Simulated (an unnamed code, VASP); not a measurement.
# CrSBr in two plane-wave programs

Aim: how closely do two programs agree when they are given the same cell, functional and k mesh?

Main program and level: unnamed code; plane waves, with VASP 6.6.1 beside it; single point at LDA, DFT+U.

### Step 1. The starting structure

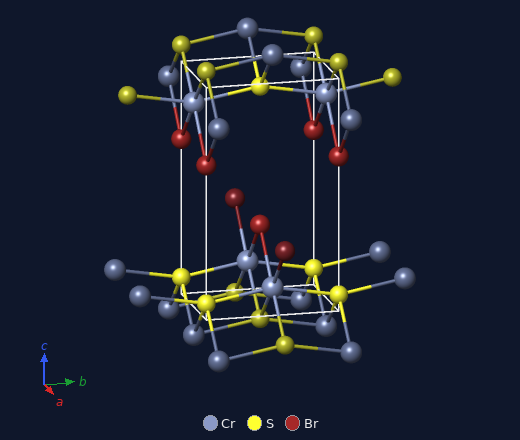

Start, viewed slightly off an axis; chromium light blue, sulfur yellow, bromine red. Some periodic images of atoms are drawn too.

### Step 2. VASP: single point, LDA, DFT+U

With cell and atoms fixed, the geometry can't cause a difference; cores, projectors, grids and the points listed under the comparison can.

Lines of VASP's logs that name or quote its potential files are left out.

File INCAR:

```
SYSTEM = CrSBr
PREC = Accurate
ENCUT = 400
EDIFF = 1E-06
NELM = 100
ISMEAR = -1
SIGMA = 0.05
LREAL = .FALSE.
ALGO = Normal
GGA = CA
NBANDS = 38
ISPIN = 2
MAGMOM = 3 3 0 0 0 0
LDAU = .TRUE.
LDAUTYPE = 2
LDAUL = 2 -1 -1
LDAUU = 4 0 0
LDAUJ = 0 0 0
LDAUPRINT = 1
LASPH = .TRUE.
LMAXMIX = 4
LORBIT = 11
LWAVE = .FALSE.
LCHARG = .FALSE.
KPAR = 8
ISIF = 2
```

File POSCAR:

```
CrSBr
1.0
    3.5404561400      0.0000000000      0.0000000000
    0.0000000000      4.7554718500      0.0000000000
    0.0000000000      0.0000000000      8.3940423500
Cr S Br
2 2 2
Direct
    0.5000000000      0.0000000000      0.8787434000
    0.0000000000      0.5000000000      0.1212566000
    0.5000000000      0.5000000000      0.9295014300
    0.0000000000      0.0000000000      0.0704985700
    0.0000000000      0.0000000000      0.6659578600
    0.5000000000      0.5000000000      0.3340421400
```

File KPOINTS:

```
Automatic mesh
0
Gamma
6 5 3
0 0 0
```

Potentials, in the order of the species: Cr_pv, S and Br (PBE family, release 64).

On the command line:

```sh
$ mpirun -np 8 vasp_std
```

Numbers of over 12 decimals in the logs are rounded to 6 here.

Output:

```text
[banner, memory and clock lines left out]
running    8 mpi-ranks, on    1 nodes
 distrk:  each k-point on    1 cores,    8 groups
 distr:  one band on    1 cores,    1 groups

 POSCAR found type information on POSCAR CrS Br
 POSCAR found :  3 types and       6 ions
|                                                                             |
|           W    W    AA    RRRRR   N    N  II  N    N   GGGG   !!!           |
|           W    W   A  A   R    R  NN   N  II  NN   N  G    G  !!!           |
|           W    W  A    A  R    R  N N  N  II  N N  N  G       !!!           |
|           W WW W  AAAAAA  RRRRR   N  N N  II  N  N N  G  GGG   !            |
|           WW  WW  A    A  R   R   N   NN  II  N   NN  G    G                |
|           W    W  A    A  R    R  N    N  II  N    N   GGGG   !!!           |
|                                                                             |
|     For optimal performance we recommend to set                             |
|       NCORE = 2 up to number-of-cores-per-socket                            |
|     NCORE specifies how many cores store one orbital (NPAR=cpu/NCORE).      |
|     This setting can greatly improve the performance of VASP for DFT.       |
|     The default, NCORE=1 might be grossly inefficient on modern             |
|     multi-core architectures or massively parallel machines. Do your        |
|     Unfortunately you need to use the default for GW and RPA                |
|     calculations (for HF NCORE is supported but not extensively tested      |
|     yet).                                                                   |
|                                                                             |

|                                                                             |
|               ----> ADVICE to this user running VASP <----                  |
|                                                                             |
|     You enforced a specific xc type in the INCAR file but a different       |
|     [... a line on the potential file left out ...]
|     I HOPE YOU KNOW WHAT YOU ARE DOING!                                     |
|                                                                             |

 LDA part: xc-table for (Slater(with rela. corr.)+CA(PZ))
 , standard interpolation
 POSCAR, INCAR and KPOINTS ok, starting setup
 FFT: planning ... GRIDC
 FFT: planning ... GRID_SOFT
 FFT: planning ... GRID
 WAVECAR not read
 entering main loop
       N       E                     dE             d eps       ncg     rms          rms(c)
DAV:   1     0.408814698506E+03    0.40881E+03   -0.21869E+04  4040   0.101E+03
DAV:   2    -0.533435271425E+00   -0.40935E+03   -0.38947E+03  4106   0.295E+02
DAV:   3    -0.341933685106E+02   -0.33660E+02   -0.33218E+02  4336   0.879E+01
DAV:   4    -0.349357522743E+02   -0.74238E+00   -0.74115E+00  4288   0.136E+01
DAV:   5    -0.349570405636E+02   -0.21288E-01   -0.21286E-01  5344   0.209E+00    0.195E+01
DAV:   6    -0.345212696425E+02    0.43577E+00   -0.35977E+01  4238   0.459E+01    0.191E+01
DAV:   7    -0.334590023590E+02    0.10623E+01   -0.96047E+00  4134   0.303E+01    0.743E+00
DAV:   8    -0.335673197251E+02   -0.10832E+00   -0.82358E-01  4188   0.363E+00    0.390E+00
DAV:   9    -0.335639609309E+02    0.33588E-02   -0.12197E-01  4556   0.341E+00    0.991E-01
DAV:  10    -0.335697076799E+02   -0.57467E-02   -0.39295E-02  4226   0.101E+00    0.343E-01
DAV:  11    -0.335705179613E+02   -0.81028E-03   -0.16482E-03  4788   0.250E-01    0.157E-01
DAV:  12    -0.335706223211E+02   -0.10436E-03   -0.37515E-04  4478   0.102E-01    0.826E-02
DAV:  13    -0.335706408992E+02   -0.18578E-04   -0.91465E-05  4574   0.768E-02    0.366E-02
DAV:  14    -0.335706519476E+02   -0.11048E-04   -0.17248E-05  4428   0.203E-02    0.181E-02
DAV:  15    -0.335706532103E+02   -0.12627E-05   -0.38422E-06  3984   0.988E-03    0.866E-03
DAV:  16    -0.335706535392E+02   -0.32890E-06   -0.75752E-07  2490   0.512E-03
   1 F= -.33570654E+02 E0= -.33570642E+02  d E =-.234016E-04  mag=     6.0000
```

OUTCAR, selected parts (step 2):

```text
ion  position               nearest neighbor table
   1  0.500  0.000  0.879-   4 2.39   4 2.39   3 2.42   3 2.42   5 2.51   5 2.51
   2  0.000  0.500  0.121-   3 2.39   3 2.39   4 2.42   4 2.42   6 2.51   6 2.51
   3  0.500  0.500  0.930-   2 2.39   2 2.39   1 2.42   1 2.42
   4  0.000  0.000  0.070-   1 2.39   1 2.39   2 2.42   2 2.42
   5  0.000  0.000  0.666-   1 2.51   1 2.51
   6  0.500  0.500  0.334-   2 2.51   2 2.51

  LATTYP: Found a simple orthorhombic cell.
 ALAT       =     3.5404561400
 B/A-ratio  =     1.3431805570
 C/A-ratio  =     2.3708929070

 Subroutine GETGRP returns: Found  8 space group operations
 (whereof  4 operations were pure point group operations)

The static configuration has the point symmetry C_2v.
 The point group associated with its full space group is D_2h.

 Found     24 irreducible k-points:

   k-points           NKPTS =     24   k-points in BZ     NKDIM =     24   number of bands    NBANDS=     38

   dimension x,y,z NGX =    24 NGY =   32 NGZ =   56
   dimension x,y,z NGXF=    48 NGYF=   64 NGZF=  112

   ENCUT  =  400.0 eV  29.40 Ry    5.42 a.u.   5.77  7.75 13.69*2*pi/ulx,y,z

   NELECT =      50.0000    total number of electrons

 k-points in reciprocal lattice and weights: Automatic mesh
   0.00000000  0.00000000  0.00000000       0.011
   0.16666667  0.00000000  0.00000000       0.022
   0.33333333  0.00000000  0.00000000       0.022
   0.50000000  0.00000000  0.00000000       0.011
   0.00000000  0.20000000  0.00000000       0.022
   0.16666667  0.20000000  0.00000000       0.044
   0.33333333  0.20000000  0.00000000       0.044
   0.50000000  0.20000000  0.00000000       0.022
   0.00000000  0.40000000  0.00000000       0.022
[...]
0.33333333  0.40000000  0.33333333       0.089
   0.50000000  0.40000000  0.33333333       0.044

atom =   1  type =  1  l = 2

 onsite density matrix

spin component  1

  0.9185  0.0000  0.0000  0.0000  0.0000
  0.0000  0.9144  0.0000  0.0000  0.0000
  0.0000  0.0000  0.7817  0.0000 -0.2327
  0.0000  0.0000  0.0000  0.4280  0.0000
  0.0000  0.0000 -0.2327  0.0000  0.5243

spin component  2

  0.0375  0.0000  0.0000  0.0000  0.0000
  0.0000  0.0384  0.0000  0.0000  0.0000
  0.0000  0.0000  0.0708  0.0000  0.0633
  0.0000  0.0000  0.0000  0.1960  0.0000
  0.0000  0.0000  0.0633  0.0000  0.1530

 occupancies and eigenvectors

  o =  0.0364  v =  0.0000  0.0000  0.0000  0.0000  0.0000  0.0000  0.0000 -0.8787  0.0000  0.4773      0.0000  0.0000  0.0000  0.0000  0.0000  0.0000  0.0000  0.0000  0.0000  0.0000
  o =  0.0375  v =  0.0000  0.0000  0.0000  0.0000  0.0000  1.0000  0.0000  0.0000  0.0000  0.0000      0.0000  0.0000  0.0000  0.0000  0.0000  0.0000  0.0000  0.0000  0.0000  0.0000
  o =  0.0384  v =  0.0000  0.0000  0.0000  0.0000  0.0000  0.0000  1.0000  0.0000  0.0000  0.0000      0.0000  0.0000  0.0000  0.0000  0.0000  0.0000  0.0000  0.0000  0.0000  0.0000
  o =  0.1874  v =  0.0000  0.0000  0.0000  0.0000  0.0000  0.0000  0.0000 -0.4773  0.0000 -0.8787      0.0000  0.0000  0.0000  0.0000  0.0000  0.0000  0.0000  0.0000  0.0000  0.0000
  o =  0.1960  v =  0.0000  0.0000  0.0000  0.0000  0.0000  0.0000  0.0000  0.0000 -1.0000  0.0000      0.0000  0.0000  0.0000  0.0000  0.0000  0.0000  0.0000  0.0000  0.0000  0.0000
  o =  0.3871  v =  0.0000  0.0000 -0.5079  0.0000 -0.8614  0.0000  0.0000  0.0000  0.0000  0.0000      0.0000  0.0000  0.0000  0.0000  0.0000  0.0000  0.0000  0.0000  0.0000  0.0000
  o =  0.4280  v =  0.0000  0.0000  0.0000  1.0000  0.0000  0.0000  0.0000  0.0000  0.0000  0.0000      0.0000  0.0000  0.0000  0.0000  0.0000  0.0000  0.0000  0.0000  0.0000  0.0000
  o =  0.9144  v =  0.0000  1.0000  0.0000  0.0000  0.0000  0.0000  0.0000  0.0000  0.0000  0.0000      0.0000  0.0000  0.0000  0.0000  0.0000  0.0000  0.0000  0.0000  0.0000  0.0000
  o =  0.9185  v =  1.0000  0.0000  0.0000  0.0000  0.0000  0.0000  0.0000  0.0000  0.0000  0.0000      0.0000  0.0000  0.0000  0.0000  0.0000  0.0000  0.0000  0.0000  0.0000  0.0000
  o =  0.9189  v =  0.0000  0.0000 -0.8614  0.0000  0.5079  0.0000  0.0000  0.0000  0.0000  0.0000      0.0000  0.0000  0.0000  0.0000  0.0000  0.0000  0.0000  0.0000  0.0000  0.0000

atom =   2  type =  1  l = 2

 onsite density matrix

spin component  1

  0.9185  0.0000  0.0000  0.0000  0.0000
  0.0000  0.9144  0.0000  0.0000  0.0000
[...]
o =  0.0375  v =  0.0000  0.0000  0.0000  0.0000  0.0000  1.0000  0.0000  0.0000  0.0000  0.0000      0.0000  0.0000  0.0000  0.0000  0.0000  0.0000  0.0000  0.0000  0.0000  0.0000
  o =  0.0384  v =  0.0000  0.0000  0.0000  0.0000  0.0000  0.0000  1.0000  0.0000  0.0000  0.0000      0.0000  0.0000  0.0000  0.0000  0.0000  0.0000  0.0000  0.0000  0.0000  0.0000
  o =  0.1874  v =  0.0000  0.0000  0.0000  0.0000  0.0000  0.0000  0.0000 -0.4773  0.0000 -0.8787      0.0000  0.0000  0.0000  0.0000  0.0000  0.0000  0.0000  0.0000  0.0000  0.0000
  o =  0.1960  v =  0.0000  0.0000  0.0000  0.0000  0.0000  0.0000  0.0000  0.0000 -1.0000  0.0000      0.0000  0.0000  0.0000  0.0000  0.0000  0.0000  0.0000  0.0000  0.0000  0.0000
  o =  0.3871  v =  0.0000  0.0000 -0.5079  0.0000 -0.8614  0.0000  0.0000  0.0000  0.0000  0.0000      0.0000  0.0000  0.0000  0.0000  0.0000  0.0000  0.0000  0.0000  0.0000  0.0000
  o =  0.4280  v =  0.0000  0.0000  0.0000  1.0000  0.0000  0.0000  0.0000  0.0000  0.0000  0.0000      0.0000  0.0000  0.0000  0.0000  0.0000  0.0000  0.0000  0.0000  0.0000  0.0000
  o =  0.9144  v =  0.0000  1.0000  0.0000  0.0000  0.0000  0.0000  0.0000  0.0000  0.0000  0.0000      0.0000  0.0000  0.0000  0.0000  0.0000  0.0000  0.0000  0.0000  0.0000  0.0000
  o =  0.9185  v =  1.0000  0.0000  0.0000  0.0000  0.0000  0.0000  0.0000  0.0000  0.0000  0.0000      0.0000  0.0000  0.0000  0.0000  0.0000  0.0000  0.0000  0.0000  0.0000  0.0000
  o =  0.9189  v =  0.0000  0.0000 -0.8614  0.0000  0.5079  0.0000  0.0000  0.0000  0.0000  0.0000      0.0000  0.0000  0.0000  0.0000  0.0000  0.0000  0.0000  0.0000  0.0000  0.0000

 average (electrostatic) potential at core
       1 -73.3729       2 -73.3729       3 -88.3664       4 -88.3664       5 -62.3932
       6 -62.3932

 E-fermi :   2.6140

 spin component 1
 k-point     1 :       0.0000    0.0000    0.0000
  band No.  band energies     occupation
    ...
     24       0.8443      1.00000
     25       1.5729      1.00000
     26       1.7093      1.00000
     27       2.0529      0.99999
     28       2.2654      0.99906
     29       3.1454      0.00002
     30       3.1683      0.00002
     31       4.4515      0.00000
     32       4.6005      0.00000
     33       7.2356      0.00000
    ...

 k-point     2 :       0.1667    0.0000    0.0000
  band No.  band energies     occupation
    ...
     24       0.7446      1.00000
     25       1.4881      1.00000
     26       1.5614      1.00000
     27       1.6426      1.00000
     28       2.2025      0.99973
     29       3.1690      0.00002
     30       3.2058      0.00001
     31       4.0224      0.00000
     32       4.1394      0.00000
     33       7.8754      0.00000
    ...

 k-point     3 :       0.3333    0.0000    0.0000
  band No.  band energies     occupation
    ...
     24       0.6709      1.00000
     25       1.0334      1.00000
     26       1.0762      1.00000
     27       1.4478      1.00000
     28       1.9615      1.00000
     29       3.0705      0.00011
     30       3.1279      0.00003
     31       4.0443      0.00000
     32       4.2687      0.00000
     33       7.8229      0.00000
    ...

 k-point     4 :       0.5000    0.0000    0.0000
  band No.  band energies     occupation
    ...
     24       0.4863      1.00000
     25       0.8592      1.00000
     26       0.8592      1.00000
     27       1.5212      1.00000
     28       1.5212      1.00000
     29       3.0480      0.00017
     30       3.0480      0.00017
     31       4.3903      0.00000
     32       4.3903      0.00000
     33       7.6847      0.00000
    ...

 k-point     5 :       0.0000    0.2000    0.0000
  band No.  band energies     occupation
    ...
     24       0.8066      1.00000
     25       1.3471      1.00000
     26       1.4156      1.00000
     27       1.7391      1.00000
     28       1.9907      1.00000
     29       3.6527      0.00000
     30       4.3775      0.00000
     31       4.5004      0.00000
     32       4.6473      0.00000
     33       7.7690      0.00000
    ...

 k-point     6 :       0.1667    0.2000    0.0000
  band No.  band energies     occupation
    ...
     24       0.7862      1.00000
     25       1.2721      1.00000
     26       1.2832      1.00000
     27       1.6861      1.00000
     28       1.8063      1.00000
     29       3.6331      0.00000
     30       4.0827      0.00000
     31       4.1636      0.00000
     32       4.4896      0.00000
     33       7.8761      0.00000
    ...

  Total       -2.0719999     -1.6462560     -1.7275367      0.0000000      0.0000000      0.0000000
  in kB      -23.4896375    -18.6631081    -19.5845630      0.0000000      0.0000000      0.0000000
  external PRESSURE =     -20.5791029 kB  Pullay stress =       0.0000000 kB

  energy-cutoff  :      400.00
  volume of cell :      141.33
      direct lattice vectors                 reciprocal lattice vectors
     3.540456140  0.000000000  0.000000000     0.282449481  0.000000000  0.000000000
     0.000000000  4.755471850  0.000000000     0.000000000  0.210284075  0.000000000
     0.000000000  0.000000000  8.394042350     0.000000000  0.000000000  0.119132113

 POSITION                                       TOTAL-FORCE (eV/Angst)
 -----------------------------------------------------------------------------------
      1.77023      0.00000      7.37621         0.000000      0.000000     -0.121443
      0.00000      2.37774      1.01783         0.000000      0.000000      0.121443
      1.77023      2.37774      7.80227         0.000000      0.000000     -0.005929
      0.00000      0.00000      0.59177         0.000000      0.000000      0.005929
      0.00000      0.00000      5.59008         0.000000      0.000000      0.160319
      1.77023      2.37774      2.80396         0.000000      0.000000     -0.160319
 -----------------------------------------------------------------------------------
    total drift:                                0.000000      0.000000      0.000000

  FREE ENERGIE OF THE ION-ELECTRON SYSTEM (eV)
  ---------------------------------------------------
  free  energy   TOTEN  =       -33.5706535392 eV

  energy  without entropy=      -33.5706301377  energy(sigma->0) =      -33.57064184

 total charge
# of ion       s       p       d       tot
------------------------------------------
    1        0.266   6.281   4.037  10.583
    2        0.266   6.281   4.037  10.583
    3        1.321   2.398   0.000   3.718
    4        1.321   2.398   0.000   3.718
    5        1.606   3.212   0.020   4.837
    6        1.606   3.212   0.020   4.837
--------------------------------------------------
tot          6.384  23.781   8.112  38.277

 magnetization (x)
# of ion       s       p       d       tot
------------------------------------------
    1        0.029   0.029   3.063   3.120
    2        0.029   0.029   3.063   3.120
    3       -0.011  -0.163   0.000  -0.174
    4       -0.011  -0.163   0.000  -0.174
    5       -0.000  -0.048   0.004  -0.044
    6       -0.000  -0.048   0.004  -0.044
--------------------------------------------------
tot          0.034  -0.364   6.134   5.804

[... 6 further parts left out ...]
```

The run ends at a pressure of -2.06 GPa, with forces up to 0.16 eV/Å.

(Part 1 of 2 ends here.)

[Lines on the potential files, build, host, timing and source positions are cut from VASP's logs without a mark.]

[Logs are printed without paths, hosts, clocks, repeated set-up lines and the standing remarks that a program may print on its own settings, such as how far it seeks lower states.]

[Hosts, paths, dates, database ids (printed as entryN), source tags and the programs' standing remarks are cut or masked in the printed files.]
